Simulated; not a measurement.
# Molecular dynamics of B2SiNH5 (part 1 of 2)

- system: B2SiNH5, SMILES B1NB[SiH2]1
- method: RKS r2SCAN/def2-SVP

The geometry comes from this level: PBE0-D4/def2-TZVP. Figures and captions count atoms from 1; the log counts them from 0 in places.

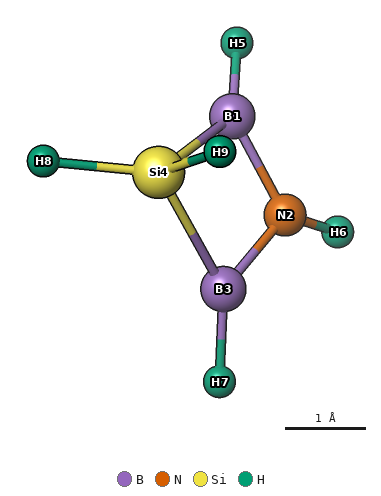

*The structure as given in the input (ball-and-stick view, seen at a tilt; atoms are numbered from 1 in the order of the input).*

Bond lengths as drawn: B–H 1.20 Å, B–N 1.43 Å, B–Si 2.02 Å, H–N 1.01 Å and H–Si 1.49 Å.

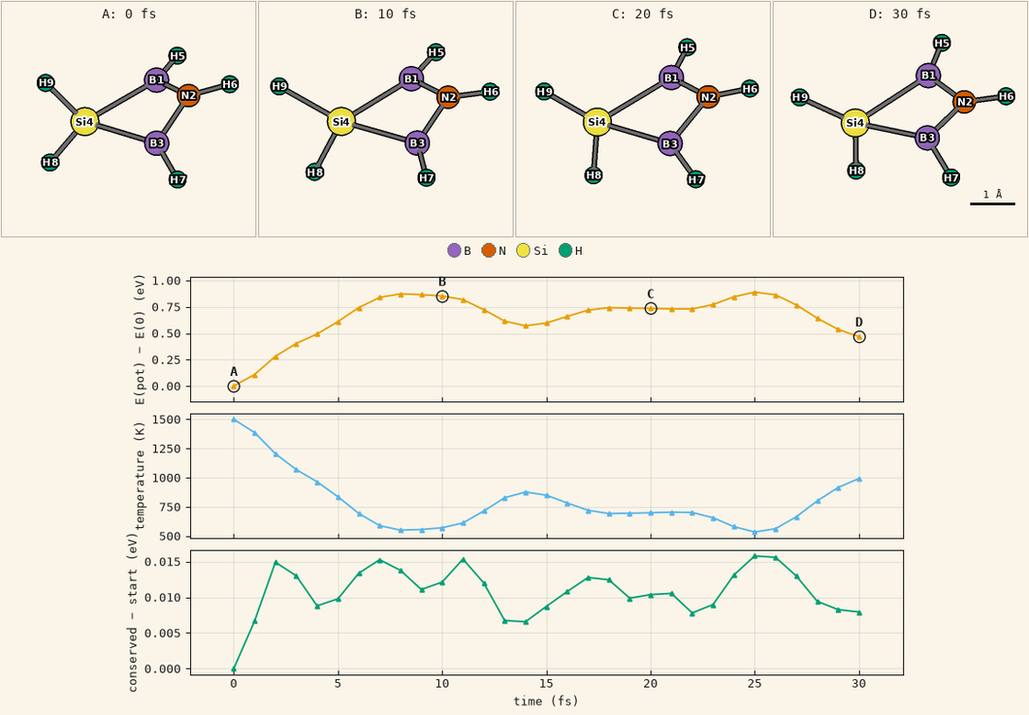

*Frames of the molecular dynamics (ball-and-stick, seen at a tilt) above the curves, on which the letters mark them.*

The trajectory kept here has 31 frames over 30 fs. The temperature starts at 1500 K, ranges from 534 to 1500 K and averages 722 K over the second half. The potential energy ends 0.468 eV above its first value. The conserved quantity stays within 0.016 eV. After an unweighted best fit of the last frame on the first, the root-mean-square displacement is 0.35 Å, and H6 has moved furthest (0.60 Å).

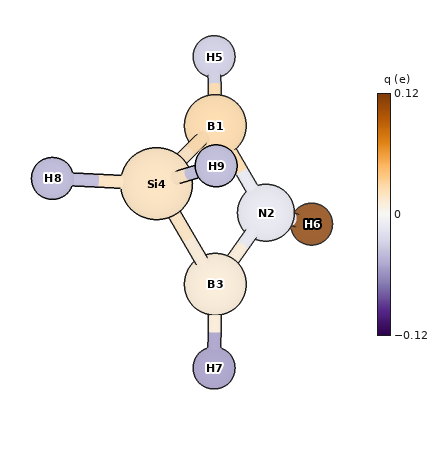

*Mulliken charges, as the colour of each atom (ball-and-stick view, seen at an oblique angle; atoms are numbered from 1 in the order of the input).*

By element: B +0.01 to +0.03, N −0.01, Si +0.02 and H −0.05 to +0.11 e.

These pictures come from the run below.

## Input file
```yaml
crystal:
  periodic: [false, false, false]
  atoms:
    - {symbol: B, position_ang: [-0.801313, 0.675378, -0.524014]}
    - {symbol: N, position_ang: [0.522182, 1.076809, -0.162175]}
    - {symbol: B, position_ang: [1.170467, -0.158451, 0.150193]}
    - {symbol: Si, position_ang: [-0.597234, -1.108812, 0.408584]}
    - {symbol: H, position_ang: [-1.514664, 1.316248, -1.237668]}
    - {symbol: H, position_ang: [0.966480, 1.964377, -0.363860]}
    - {symbol: H, position_ang: [2.353142, -0.319374, 0.084841]}
    - {symbol: H, position_ang: [-0.946718, -2.422991, -0.194634]}
    - {symbol: H, position_ang: [-1.063841, -1.069584, 1.821733]}
basis:
  gaussian: {orbitals: def2-SVP}
hamiltonian: {xc: {name: r2SCAN}}
md: {timestep: 1 fs, n_steps: 30, ensemble: nve, temperature: 1500, initial_velocities: maxwell_boltzmann, seed: 876}
```

Launched with:
```bash
dft run in.yaml --threads 2 --pin off --events-out ev --progress --plain --max-ram 4352MiB
```

## The program's output
```
Functional definition: r2SCAN
  name "r2SCAN"
  cite "Furness, Kaplan, Ning, Perdew & Sun, J. Phys. Chem. Lett. 11, 8208 (2020) doi:10.1021/acs.jpclett.0c02405"
  cite "Furness, Kaplan, Ning, Perdew & Sun, J. Phys. Chem. Lett. 11, 9248 (2020) doi:10.1021/acs.jpclett.0c03077"
  parent r2scan
  parameter k0 = 0.174
  parameter k1 = 0.065
  parameter a1 = 4.9479
  exchange = r2scan_x(k0 = k0, k1 = k1, a1 = a1)
  correlation = r2scan_c
966 factors; their error is unknown
mean field evaluation 1: about -10789.1516 eV, gradient 4.9e1 eV
mean field evaluation 2: about -10775.7344 eV, gradient 8.6e1 eV
mean field evaluation 4: about -10794.6078 eV, gradient 4.1e0 eV
mean field evaluation 8: about -10794.6604 eV, gradient 4.1e-2 eV
mean field evaluation 16: about -10794.6002 eV, gradient 5.0e-5 eV
mean field -10794.60021270 eV, -396.6942409740 hartree, gradient 5.0e-5 eV, S^2 0.000000; 0 other end points of the search recorded, 0 dependent functions left out
the calculation of the forces begins
reference -10794.60022285 eV, -396.6942413470 hartree; 18, 18 occupied and 67, 67 virtual orbitals, 966 factors
md step     0: t =     0.00 fs  T =  1500.0 K  F+E_penalty+E_count = -10794.60021270 eV  E_kin = 1.357230 eV  conserved = -10793.24298271 eV  (28 SCF iters)
these checks for a lower state are left out or cut short: starts, cluster_reference, orbital_swaps, neighbouring_geometries, increment
966 factors; their error is unknown
mean field -10794.49108840 eV, -396.6902307299 hartree, gradient 9.7e-6 eV, S^2 0.000000; 0 other end points of the search recorded, 0 dependent functions left out
the calculation of the forces begins
reference -10794.49109850 eV, -396.6902311011 hartree; 18, 18 occupied and 67, 67 virtual orbitals, 966 factors
md step     1: t =     1.00 fs  T =  1386.8 K  F+E_penalty+E_count = -10794.49108840 eV  E_kin = 1.254778 eV  conserved = -10793.23631049 eV  (29 SCF iters)
[... from here on the SCF iterations and repeated set-up lines of each step are left out, up to the last step ...]
md step     2: t =     2.00 fs  T =  1205.3 K  F+E_penalty+E_count = -10794.31867942 eV  E_kin = 1.090602 eV  conserved = -10793.22807738 eV  (29 SCF iters)
md step     3: t =     3.00 fs  T =  1069.1 K  F+E_penalty+E_count = -10794.19729619 eV  E_kin = 0.967321 eV  conserved = -10793.22997475 eV  (31 SCF iters)
md step     4: t =     4.00 fs  T =   964.8 K  F+E_penalty+E_count = -10794.10719444 eV  E_kin = 0.873014 eV  conserved = -10793.23418011 eV  (30 SCF iters)
md step     5: t =     5.00 fs  T =   836.4 K  F+E_penalty+E_count = -10793.98995911 eV  E_kin = 0.756756 eV  conserved = -10793.23320349 eV  (30 SCF iters)
md step     6: t =     6.00 fs  T =   693.6 K  F+E_penalty+E_count = -10793.85721665 eV  E_kin = 0.627610 eV  conserved = -10793.22960673 eV  (30 SCF iters)
md step     7: t =     7.00 fs  T =   588.9 K  F+E_penalty+E_count = -10793.76059171 eV  E_kin = 0.532868 eV  conserved = -10793.22772364 eV  (31 SCF iters)
md step     8: t =     8.00 fs  T =   550.3 K  F+E_penalty+E_count = -10793.72715431 eV  E_kin = 0.497943 eV  conserved = -10793.22921097 eV  (30 SCF iters)
md step     9: t =     9.00 fs  T =   555.6 K  F+E_penalty+E_count = -10793.73464994 eV  E_kin = 0.502762 eV  conserved = -10793.23188792 eV  (31 SCF iters)
md step    10: t =    10.00 fs  T =   570.6 K  F+E_penalty+E_count = -10793.74713482 eV  E_kin = 0.516275 eV  conserved = -10793.23085991 eV  (30 SCF iters)
md step    11: t =    11.00 fs  T =   612.1 K  F+E_penalty+E_count = -10793.78149414 eV  E_kin = 0.553857 eV  conserved = -10793.22763733 eV  (31 SCF iters)
md step    12: t =    12.00 fs  T =   714.0 K  F+E_penalty+E_count = -10793.87705126 eV  E_kin = 0.646064 eV  conserved = -10793.23098694 eV  (30 SCF iters)
md step    13: t =    13.00 fs  T =   828.2 K  F+E_penalty+E_count = -10793.98562413 eV  E_kin = 0.749385 eV  conserved = -10793.23623928 eV  (30 SCF iters)
md step    14: t =    14.00 fs  T =   877.1 K  F+E_penalty+E_count = -10794.02999960 eV  E_kin = 0.793590 eV  conserved = -10793.23640933 eV  (30 SCF iters)
md step    15: t =    15.00 fs  T =   849.9 K  F+E_penalty+E_count = -10794.00322869 eV  E_kin = 0.768965 eV  conserved = -10793.23426416 eV  (29 SCF iters)
md step    16: t =    16.00 fs  T =   783.3 K  F+E_penalty+E_count = -10793.94093870 eV  E_kin = 0.708751 eV  conserved = -10793.23218811 eV  (30 SCF iters)
md step    17: t =    17.00 fs  T =   720.2 K  F+E_penalty+E_count = -10793.88187999 eV  E_kin = 0.651671 eV  conserved = -10793.23020934 eV  (31 SCF iters)
md step    18: t =    18.00 fs  T =   692.7 K  F+E_penalty+E_count = -10793.85729154 eV  E_kin = 0.626762 eV  conserved = -10793.23052909 eV  (29 SCF iters)
md step    19: t =    19.00 fs  T =   695.5 K  F+E_penalty+E_count = -10793.86237481 eV  E_kin = 0.629268 eV  conserved = -10793.23310663 eV  (31 SCF iters)
md step    20: t =    20.00 fs  T =   699.4 K  F+E_penalty+E_count = -10793.86544588 eV  E_kin = 0.632833 eV  conserved = -10793.23261255 eV  (30 SCF iters)
md step    21: t =    21.00 fs  T =   704.3 K  F+E_penalty+E_count = -10793.86973152 eV  E_kin = 0.637290 eV  conserved = -10793.23244133 eV  (29 SCF iters)
md step    22: t =    22.00 fs  T =   702.1 K  F+E_penalty+E_count = -10793.87046297 eV  E_kin = 0.635289 eV  conserved = -10793.23517439 eV  (30 SCF iters)
md step    23: t =    23.00 fs  T =   656.8 K  F+E_penalty+E_count = -10793.82825481 eV  E_kin = 0.594251 eV  conserved = -10793.23400406 eV  (30 SCF iters)
md step    24: t =    24.00 fs  T =   580.5 K  F+E_penalty+E_count = -10793.75513341 eV  E_kin = 0.525268 eV  conserved = -10793.22986492 eV  (30 SCF iters)
md step    25: t =    25.00 fs  T =   534.0 K  F+E_penalty+E_count = -10793.71039860 eV  E_kin = 0.483209 eV  conserved = -10793.22718962 eV  (30 SCF iters)
md step    26: t =    26.00 fs  T =   562.7 K  F+E_penalty+E_count = -10793.73654516 eV  E_kin = 0.509160 eV  conserved = -10793.22738502 eV  (30 SCF iters)
md step    27: t =    27.00 fs  T =   665.5 K  F+E_penalty+E_count = -10793.83220776 eV  E_kin = 0.602197 eV  conserved = -10793.23001076 eV  (30 SCF iters)
md step    28: t =    28.00 fs  T =   800.4 K  F+E_penalty+E_count = -10793.95777261 eV  E_kin = 0.724222 eV  conserved = -10793.23355017 eV  (30 SCF iters)
md step    29: t =    29.00 fs  T =   915.8 K  F+E_penalty+E_count = -10794.06335174 eV  E_kin = 0.828641 eV  conserved = -10793.23471077 eV  (30 SCF iters)
these checks for a lower state are left out or cut short: starts, cluster_reference, orbital_swaps, neighbouring_geometries, increment
966 factors; their error is unknown
mean field -10794.13263760 eV, -396.6770579061 hartree, gradient 2.4e-5 eV, S^2 0.000000; 0 other end points of the search recorded, 0 dependent functions left out
the calculation of the forces begins
reference -10794.13264770 eV, -396.6770582772 hartree; 18, 18 occupied and 67, 67 virtual orbitals, 966 factors
966 factors; their error is unknown
mean field evaluation 256: about -10794.1930 eV, gradient 2.4e-1 eV
mean field -10794.13263760 eV, -396.6770579061 hartree, gradient 2.4e-5 eV, S^2 0.000000; 1 other end points of the search recorded, 0 dependent functions left out
the calculation of the forces begins
reference -10794.13264770 eV, -396.6770582772 hartree; 18, 18 occupied and 67, 67 virtual orbitals, 966 factors
md step    30: t =    30.00 fs  T =   992.0 K  F+E_penalty+E_count = -10794.13263760 eV  E_kin = 0.897594 eV  conserved = -10793.23504348 eV  (29 SCF iters)
Total energy: -10794.13264770 eV, -396.6770582772 hartree
Atom 0 at    -0.812634     0.760963    -0.407747 Å, force    -0.334273    -1.063173     0.790343 eV/Å
Atom 1 at     0.585250     1.027642    -0.348261 Å, force    -1.816144    -0.686867     0.826736 eV/Å
Atom 2 at     1.160412    -0.079544     0.316639 Å, force     1.174001    -1.186852    -1.014451 eV/Å
Atom 3 at    -0.621386    -1.144034     0.419267 Å, force     0.546576     1.425591    -0.061495 eV/Å
Atom 4 at    -1.664286     1.420584    -0.893475 Å, force    -0.264566     0.572118    -0.386315 eV/Å
Atom 5 at     0.988853     1.807540    -0.773321 Å, force     1.323010     1.648717    -0.902364 eV/Å
Atom 6 at     2.376253    -0.262533     0.133553 Å, force    -0.454929     0.065006     0.822391 eV/Å
Atom 7 at    -0.620740    -2.003062    -0.799021 Å, force    -0.166687    -0.573846     0.221782 eV/Å
Atom 8 at    -1.259912    -1.593339     1.698962 Å, force    -0.006988    -0.200693    -0.296625 eV/Å
Dipole moment:     0.103909     0.333442    -0.083860 e Å
```

## Trajectory as extended XYZ (Å, eV, eV/Å), 22 of the 31 frames kept, from step=0 to step=30
```
9
Properties=species:S:1:pos:R:3:forces:R:3 step=0 time_fs=0.0 energy=-10794.60021 temperature=1500.0
B    -0.8013    0.6754   -0.5240   -0.0225  -0.1506   0.0897
N     0.5222    1.0768   -0.1622   -0.0056   0.0521   0.0809
B     1.1705   -0.1585    0.1502   -0.1334  -0.1037   0.0518
Si   -0.5972   -1.1088    0.4086   -0.0411  -0.1067  -0.0119
H    -1.5147    1.3162   -1.2377   -0.1748   0.1501  -0.1983
H     0.9665    1.9644   -0.3639    0.1601   0.3253  -0.0659
H     2.3531   -0.3194    0.0848    0.2976  -0.0497  -0.0368
H    -0.9467   -2.4230   -0.1946   -0.0364  -0.1260  -0.0493
H    -1.0638   -1.0696    1.8217   -0.0439   0.0091   0.1396
9
Properties=species:S:1:pos:R:3:forces:R:3 step=1 time_fs=1.0 energy=-10794.49109 temperature=1386.8
B    -0.8104    0.6734   -0.5196    0.7221  -0.3497   0.5287
N     0.5338    1.0724   -0.1637   -1.2931  -0.5625  -0.0134
B     1.1723   -0.1398    0.1400   -0.1382  -1.0245   0.5470
Si   -0.5991   -1.1081    0.4122    0.3070  -0.2332  -0.8792
H    -1.5030    1.3101   -1.2175   -0.5388   0.4925  -0.5736
H     0.9728    1.9269   -0.3774    0.7527   1.6132  -0.3639
H     2.3428   -0.3410    0.1218    0.4943   0.0244  -0.1297
H    -0.9239   -2.4311   -0.1908   -0.0359  -0.0752  -0.1663
H    -1.1253   -1.1335    1.7552   -0.2702   0.1149   1.0504
9
Properties=species:S:1:pos:R:3:forces:R:3 step=3 time_fs=3.0 energy=-10794.19730 temperature=1069.1
B    -0.8261    0.6683   -0.5091    1.4715  -0.3124   0.7914
N     0.5536    1.0626   -0.1668   -2.4673   1.1570  -0.7836
B     1.1759   -0.1063    0.1215    0.6065  -3.1469   1.5808
Si   -0.6025   -1.1068    0.4184    0.7468  -0.4460  -1.5977
H    -1.4975    1.3141   -1.1959   -0.7663   0.7277  -0.8159
H     1.0091    1.9034   -0.4164    0.5847   1.5084  -0.3503
H     2.3365   -0.3826    0.1912    0.3659   0.2336  -0.3004
H    -0.8793   -2.4488   -0.1888   -0.0070   0.0837  -0.3645
H    -1.2579   -1.2576    1.6586   -0.5347   0.1949   1.8403
9
Properties=species:S:1:pos:R:3:forces:R:3 step=4 time_fs=4.0 energy=-10794.10719 temperature=964.8
B    -0.8321    0.6654   -0.5028    1.3839   0.0459   0.5068
N     0.5611    1.0583   -0.1690   -2.3319   3.0701  -1.4471
B     1.1783   -0.0933    0.1141    1.1645  -4.1195   2.0598
Si   -0.6038   -1.1065    0.4207    0.5778  -0.6411  -1.1915
H    -1.5057    1.3265   -1.1968   -0.5336   0.5038  -0.5699
H     1.0375    1.9163   -0.4417   -0.1177   0.3140   0.0105
H     2.3393   -0.4006    0.2220    0.1485   0.3573  -0.3925
H    -0.8572   -2.4569   -0.1927    0.0124   0.1827  -0.4254
H    -1.3318   -1.3171    1.6361   -0.3039   0.2867   1.4492
9
Properties=species:S:1:pos:R:3:forces:R:3 step=6 time_fs=6.0 energy=-10793.85722 temperature=693.6
B    -0.8405    0.6599   -0.4891    0.8719   1.0213  -0.3693
N     0.5713    1.0572   -0.1768   -1.9507   5.0244  -2.2551
B     1.1866   -0.0788    0.1052    1.7337  -4.9848   2.6850
Si   -0.6059   -1.1064    0.4243   -0.2152  -1.1962   0.0535
H    -1.5341    1.3624   -1.2114    0.1555  -0.2151   0.1946
H     1.0852    1.9417   -0.4888   -1.0721  -1.1830   0.5283
H     2.3472   -0.4254    0.2714   -0.1612   0.5285  -0.5504
H    -0.8124   -2.4668   -0.2128    0.0322   0.3756  -0.4524
H    -1.4840   -1.4262    1.6265    0.6058   0.6293   0.1658
```

The run behind this (9 atoms in its input) took 77 s of wall time on 2 threads of Arm Neoverse V1. The host was shared, so the time is rough. The program was a development build.
